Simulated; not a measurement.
# C₂H₆O₂Si₂: single points with varied inputs

How do the results and run time of C₂H₆O₂Si₂ respond when the settings are drawn wide?

Program: an electronic-structure code, Gaussian basis. Level of theory: the settings change from run to run. These are calculated values, not measurements.

## (1) The relaxed structure

The geometry comes from an earlier relaxation with PBE0-D4 in a triple-zeta def2 set; it is a stationary point, not always the lowest conformer.

12 atoms, charge 0, spin multiplicity 1.

Atoms are counted from 1 here; the program's logs count them from 0.

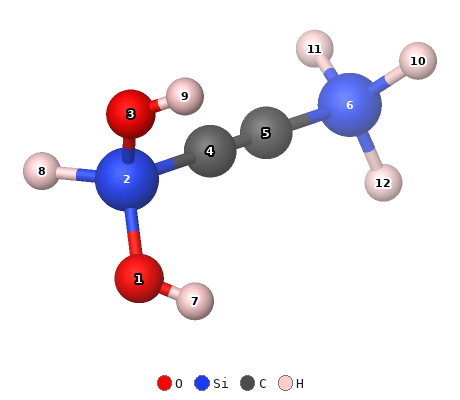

The geometry (oxygen red, silicon blue, carbon dark grey, hydrogen pink); atoms are numbered from 1 in the order of the file.

## (2) revPBE/cc-pVTZ

Set apart from the defaults: atoms shaken by 0.15 Å, a point charge of -1.00 e beside it, relativity set to none.

File in.yaml:

```yaml
crystal:
  periodic: [false, false, false]
  atoms:
    - {symbol: O, position_ang: [0.542210, -2.494923, 1.731239]}
    - {symbol: Si, position_ang: [-0.801197, -1.319468, 1.150147]}
    - {symbol: O, position_ang: [-1.416545, -0.562211, 2.252827]}
    - {symbol: C, position_ang: [-0.215854, -0.379014, -0.059375]}
    - {symbol: C, position_ang: [0.305813, 0.546767, -0.807034]}
    - {symbol: Si, position_ang: [0.760072, 1.376878, -1.837811]}
    - {symbol: H, position_ang: [1.138888, -1.725083, 1.831767]}
    - {symbol: H, position_ang: [-1.816518, -2.215713, 0.667665]}
    - {symbol: H, position_ang: [-1.071663, 0.324328, 2.677120]}
    - {symbol: H, position_ang: [0.727231, 2.959068, -1.799119]}
    - {symbol: H, position_ang: [-0.029270, 1.756362, -3.442189]}
    - {symbol: H, position_ang: [2.035678, 1.098617, -2.751277]}
basis:
  gaussian: {orbitals: cc-pVTZ, point_charges: [{charge: -1.00, position_ang: [5.594, -0.633, 0.980]}]}
hamiltonian: {xc: {name: revPBE}, pseudopotentials: {relativity: none}}
```

Run with:

```console
> dft run in.yaml --threads 2 --pin off --events-out ev --progress --plain --max-ram 22528MiB --backend cuda --devices 0, --max-vram 18GiB
```

What it wrote:

```text
Functional definition: revPBE
  name "revPBE"
  cite "Zhang & Yang, Phys. Rev. Lett. 80, 890 (1998) doi:10.1103/PhysRevLett.80.890"
  cite "Perdew, Burke & Ernzerhof, Phys. Rev. Lett. 77, 3865 (1996) doi:10.1103/PhysRevLett.77.3865"
  parameter kappa = 1.245
  parameter beta = 0.06672455060314922
  exchange = pbe_x(kappa = kappa, mu = beta*pi^2/3)
  correlation = pbe_c(beta = beta)
1572 factors; their error is unknown
mean field evaluation 1: about -21994.3639 eV, gradient 9.9e1 eV
mean field evaluation 2: about -21897.0355 eV, gradient 2.0e2 eV
mean field evaluation 4: about -22010.5883 eV, gradient 2.8e1 eV
mean field evaluation 8: about -22012.5095 eV, gradient 1.5e0 eV
mean field evaluation 16: about -22012.4577 eV, gradient 3.2e-3 eV
mean field -22012.45773121 eV, -808.9429010422 hartree, gradient 3.9e-5 eV, S^2 0.000000; 0 other end points of the search recorded, 0 dependent functions left out
reference -22012.45779292 eV, -808.9429033102 hartree; 31, 31 occupied and 241, 241 virtual orbitals, 1572 factors
Total energy: -22012.45779292 eV, -808.9429033102 hartree
```

Wall time 3 s (1 × H100 (card shared with other runs) with 2 threads of AMD EPYC 7R13, shared host); peak host memory 0.84 GiB.

## (3) wB97/ANO-RCC-VTZP

This run has charge -1, multiplicity 2, atoms shaken by 0.08 Å.

File in.yaml:

```yaml
crystal:
  periodic: [false, false, false]
  atoms:
    - {symbol: O, position_ang: [0.502812, -2.186671, 1.752274]}
    - {symbol: Si, position_ang: [-0.771734, -1.392381, 1.248673]}
    - {symbol: O, position_ang: [-1.574605, -0.420924, 2.560979]}
    - {symbol: C, position_ang: [-0.093758, -0.156381, 0.081596]}
    - {symbol: C, position_ang: [0.119016, 0.529625, -0.890353]}
    - {symbol: Si, position_ang: [0.714569, 1.635958, -2.286358]}
    - {symbol: H, position_ang: [1.277740, -1.767401, 1.698954]}
    - {symbol: H, position_ang: [-1.792808, -2.425539, 0.905378]}
    - {symbol: H, position_ang: [-1.213068, 0.247816, 2.567721]}
    - {symbol: H, position_ang: [1.004869, 2.827895, -1.652194]}
    - {symbol: H, position_ang: [-0.307033, 1.809006, -3.166216]}
    - {symbol: H, position_ang: [2.130258, 1.124187, -2.651163]}
basis:
  gaussian: {orbitals: ANO-RCC-VTZP}
total_charge: -1
magnetization: {spin_polarized: true, initial_magnetization: 1}
hamiltonian: {xc: {name: wB97}}
output: {forces: true}
```

Launched as before.

What it wrote (excerpt; [...] marks lines left out):

```text
Functional definition: wB97
  name "wB97"
  cite "Chai & Head-Gordon, J. Chem. Phys. 128, 084106 (2008) doi:10.1063/1.2834918"
  cite "Becke, J. Chem. Phys. 107, 8554 (1997) doi:10.1063/1.475007"
[...]
  # The coefficients of nought are those of the uniform gas.
[...]
      + integral(e_c_pw_opposite_spin*poly(b97_u_opposite, 1, cos1, cos2, cos3, cos4))
1874 factors; their error is unknown
686 factors; integrals over basis functions are off by at most 3.6e-5 eV
[...]
mean field -22057.57611170 eV, -810.6009709429 hartree, gradient 2.9e-6 eV, S^2 0.757279; 6 other end points of the search recorded, 0 dependent functions left out
[...]
reference -22057.57611571 eV, -810.6009710902 hartree; 32, 31 occupied and 240, 241 virtual orbitals, 1874 factors
Total energy: -22057.57611571 eV, -810.6009710902 hartree
Relativity: scalar
[...]
Atom 2 at    -1.574605    -0.420924     2.560979 Å, force    -9.486020   -21.164825    -2.108370 eV/Å
Atom 3 at    -0.093758    -0.156381     0.081596 Å, force    -1.315072    -2.709362     4.275598 eV/Å
Atom 4 at     0.119016     0.529625    -0.890353 Å, force     1.352095     2.943040    -5.285729 eV/Å
Atom 5 at     0.714569     1.635958    -2.286358 Å, force     1.768023    -4.038739     3.957459 eV/Å
Atom 6 at     1.277740    -1.767401     1.698954 Å, force     4.555281     2.625033    -0.357897 eV/Å
Atom 7 at    -1.792808    -2.425539     0.905378 Å, force     0.009498    -0.039700     0.261530 eV/Å
Atom 8 at    -1.213068     0.247816     2.567721 Å, force    10.487432    19.808381     0.378319 eV/Å
Atom 9 at     1.004869     2.827895    -1.652194 Å, force     0.454456     2.710984     0.649324 eV/Å
Atom 10 at    -0.307033     1.809006    -3.166216 Å, force    -1.748243     0.509570    -2.585729 eV/Å
Atom 11 at     2.130258     1.124187    -2.651163 Å, force    -1.055883     0.197721    -0.502430 eV/Å
Dipole moment:     0.253767     0.184249    -0.345378 e Å
```

Wall time 26 s (1 × H100 (card shared with other runs) with 2 threads of AMD EPYC 7R13, shared host); peak host memory 1.3 GiB.

Largest force 23.289 eV/Å, ⟨S²⟩ 0.757.

## (4) PBE-QIDH/pcseg-2

Set apart from the defaults: charge +1, multiplicity 2, atoms shaken by 0.15 Å.

File in.yaml:

```yaml
crystal:
  periodic: [false, false, false]
  atoms:
    - {symbol: O, position_ang: [0.468291, -2.025849, 1.570776]}
    - {symbol: Si, position_ang: [-0.932936, -1.173554, 1.297625]}
    - {symbol: O, position_ang: [-1.711165, -0.799350, 2.337632]}
    - {symbol: C, position_ang: [-0.186448, -0.132323, -0.204643]}
    - {symbol: C, position_ang: [0.302817, 0.522035, -1.093510]}
    - {symbol: Si, position_ang: [0.628694, 1.546449, -2.407916]}
    - {symbol: H, position_ang: [1.326359, -1.827311, 1.738767]}
    - {symbol: H, position_ang: [-1.762992, -2.224631, 0.865141]}
    - {symbol: H, position_ang: [-1.204992, 0.468056, 2.571276]}
    - {symbol: H, position_ang: [1.112391, 3.262343, -1.670025]}
    - {symbol: H, position_ang: [-0.109657, 1.605313, -3.465817]}
    - {symbol: H, position_ang: [2.050000, 1.476637, -2.836204]}
basis:
  gaussian: {orbitals: pcseg-2}
total_charge: 1
magnetization: {spin_polarized: true, initial_magnetization: 1}
hamiltonian: {xc: {name: PBE-QIDH}}
output: {forces: true}
```

Same command.

What it wrote (excerpt; [...] marks lines left out):

```text
Functional definition: PBE-QIDH
  name "PBE-QIDH"
  cite "Brémond, Sancho-García, Pérez-Jiménez & Adamo, J. Chem. Phys. 141, 031101 (2014) doi:10.1063/1.4890314"
  cite "Perdew, Burke & Ernzerhof, Phys. Rev. Lett. 77, 3865 (1996) doi:10.1103/PhysRevLett.77.3865"
[...]
1625 factors; integrals over basis functions are off by at most 1.1e-3 eV
[...]
mean field -21978.86915676 eV, -807.7085436985 hartree, gradient 7.9e-6 eV, S^2 0.827798; 6 other end points of the search recorded, 0 dependent functions left out
14 core orbitals not correlated: weight in the atoms' cores, before any rotation towards them, 1.000 or more for the frozen orbitals, at most 0.000 for the correlated occupied ones
reference -21978.86917579 eV, -807.7085443977 hartree; 17, 16 occupied and 241, 242 virtual orbitals, 1625 factors
second order -30.15008575 eV of doubles, -0.00000000 eV of singles
[...]
Atom 2 at    -1.711165    -0.799350     2.337632 Å, force    -8.614934    13.725377    16.392265 eV/Å
Atom 3 at    -0.186448    -0.132323    -0.204643 Å, force    -1.714484    -0.813422     2.705248 eV/Å
Atom 4 at     0.302817     0.522035    -1.093510 Å, force    -0.076573     0.395332    -0.167568 eV/Å
Atom 5 at     0.628694     1.546449    -2.407916 Å, force     4.545301     0.484118     2.236115 eV/Å
Atom 6 at     1.326359    -1.827311     1.738767 Å, force     3.370438     1.011621     0.677907 eV/Å
Atom 7 at    -1.762992    -2.224631     0.865141 Å, force    -0.629567    -0.884194    -1.495813 eV/Å
Atom 8 at    -1.204992     0.468056     2.571276 Å, force    -2.449977    -5.224564    -0.152904 eV/Å
Atom 9 at     1.112391     3.262343    -1.670025 Å, force    -0.351531    -0.987703    -0.391328 eV/Å
Atom 10 at    -0.109657     1.605313    -3.465817 Å, force    -3.462439     0.621847    -3.710906 eV/Å
Atom 11 at     2.050000     1.476637    -2.836204 Å, force     0.126723     0.474281     0.302567 eV/Å
Dipole moment:     0.645594     1.985631    -1.057781 e Å
```

Wall time 17 s (1 × H100 (card shared with other runs) with 2 threads of AMD EPYC 7R13, shared host); peak host memory 1.5 GiB.

Largest force 23.050 eV/Å, ⟨S²⟩ 0.828.

## (5) PBE/cc-pVTZ

Set apart from the defaults: charge +1, multiplicity 2.

File in.yaml:

```yaml
crystal:
  periodic: [false, false, false]
  atoms:
    - {symbol: O, position_ang: [0.490365, -2.217234, 1.831842]}
    - {symbol: Si, position_ang: [-0.795445, -1.363189, 1.293428]}
    - {symbol: O, position_ang: [-1.545208, -0.472731, 2.439864]}
    - {symbol: C, position_ang: [-0.212937, -0.237518, -0.032929]}
    - {symbol: C, position_ang: [0.187004, 0.516459, -0.897836]}
    - {symbol: Si, position_ang: [0.774716, 1.643233, -2.209716]}
    - {symbol: H, position_ang: [1.354525, -1.805257, 1.800267]}
    - {symbol: H, position_ang: [-1.788052, -2.337203, 0.818608]}
    - {symbol: H, position_ang: [-1.183103, 0.385635, 2.662991]}
    - {symbol: H, position_ang: [0.971090, 2.995969, -1.633480]}
    - {symbol: H, position_ang: [-0.237332, 1.698920, -3.291739]}
    - {symbol: H, position_ang: [2.061278, 1.137717, -2.747202]}
basis:
  gaussian: {orbitals: cc-pVTZ}
total_charge: 1
magnetization: {spin_polarized: true, initial_magnetization: 1}
hamiltonian: {xc: {name: PBE}}
output: {forces: true}
```

The command is unchanged.

What it wrote (excerpt; [...] marks lines left out):

```text
Functional definition: PBE
  name "PBE"
  cite "Perdew, Burke & Ernzerhof, Phys. Rev. Lett. 77, 3865 (1996) doi:10.1103/PhysRevLett.77.3865"
  parent pbe
[...]
1572 factors; their error is unknown
[...]
mean field -21999.98143884 eV, -808.4844057543 hartree, gradient 5.3e-6 eV, S^2 0.752089; 6 other end points of the search recorded, 0 dependent functions left out
[...]
reference -21999.98149051 eV, -808.4844076533 hartree; 31, 30 occupied and 241, 242 virtual orbitals, 1572 factors
Total energy: -21999.98149051 eV, -808.4844076533 hartree
Atom 0 at     0.490365    -2.217234     1.831842 Å, force     0.166183    -0.445435     0.080515 eV/Å
Atom 1 at    -0.795445    -1.363189     1.293428 Å, force    -0.961139    -0.925806    -0.542694 eV/Å
Atom 2 at    -1.545208    -0.472731     2.439864 Å, force    -0.440980     0.125267     0.167282 eV/Å
Atom 3 at    -0.212937    -0.237518    -0.032929 Å, force    -0.859319    -1.651490     2.031742 eV/Å
Atom 4 at     0.187004     0.516459    -0.897836 Å, force     1.004468     1.705511    -2.033073 eV/Å
Atom 5 at     0.774716     1.643233    -2.209716 Å, force    -0.396941     0.702668    -0.441905 eV/Å
Atom 6 at     1.354525    -1.805257     1.800267 Å, force     0.847295     0.207373     0.228033 eV/Å
Atom 7 at    -1.788052    -2.337203     0.818608 Å, force    -0.035937    -0.031314    -0.114104 eV/Å
Atom 8 at    -1.183103     0.385635     2.662991 Å, force     0.249186     0.717431     0.497679 eV/Å
Atom 9 at     0.971090     2.995969    -1.633480 Å, force     0.153162     0.114578     0.286706 eV/Å
Atom 10 at    -0.237332     1.698920    -3.291739 Å, force    -0.151515    -0.212089    -0.129689 eV/Å
Atom 11 at     2.061278     1.137717    -2.747202 Å, force     0.425537    -0.306693    -0.030491 eV/Å
Dipole moment:     0.515326     0.629342    -0.358009 e Å
```

It took 11 s on 1 × H100 (card shared with other runs) with 2 threads of AMD EPYC 7R13, shared host; peak host memory 0.9 GiB.

Largest force 2.837 eV/Å, ⟨S²⟩ 0.752.

[end of part 1 of 2]
